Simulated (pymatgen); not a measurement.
# Two forms of SrO told apart by their powder lines

SrO is shown here in two structures: hexagonal P6₃mc with a = 4.275 Å and c = 5.156 Å, and hexagonal P6₃/mmc with a = 3.553 Å and c = 6.217 Å; both cells were computed by DFT. Both patterns are computed, not measured: kinematic X-ray intensities for Ag Kα radiation (0.5609 Å) from 0° to 25°, with B factors of 0.3 to 0.6 Å² and neutral spherical atoms. Lines under 2 % of the strongest are left out.

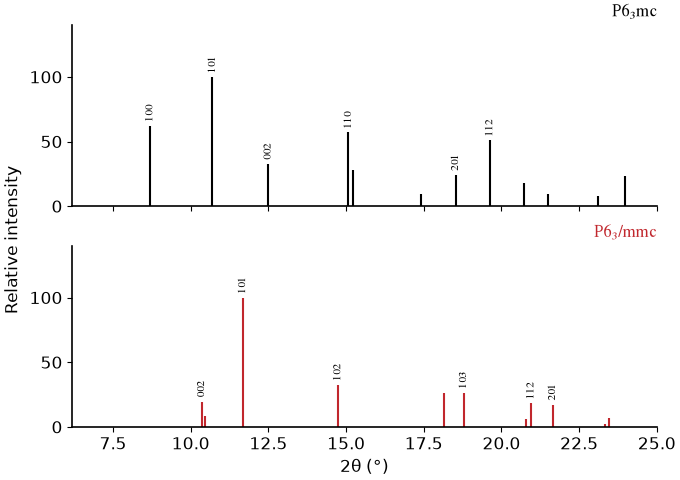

A line at 8.69° (62 %) points to P6₃mc: P6₃/mmc has none within 0.6° of it. A line at 11.67° (100 %) points to P6₃/mmc: P6₃mc has none within 0.6° of it. The P6₃mc form takes 20.4 Å³ an atom, the P6₃/mmc form 17.0 Å³. The simulation doesn't tell which of the two is stable.

Wall times of the underlying runs (pymatgen, X-ray powder pattern, SrO): 2 runs, 2.1 to 2.5 s each, on 1 thread of Intel Xeon Platinum 8488C (Sapphire Rapids), shared host.
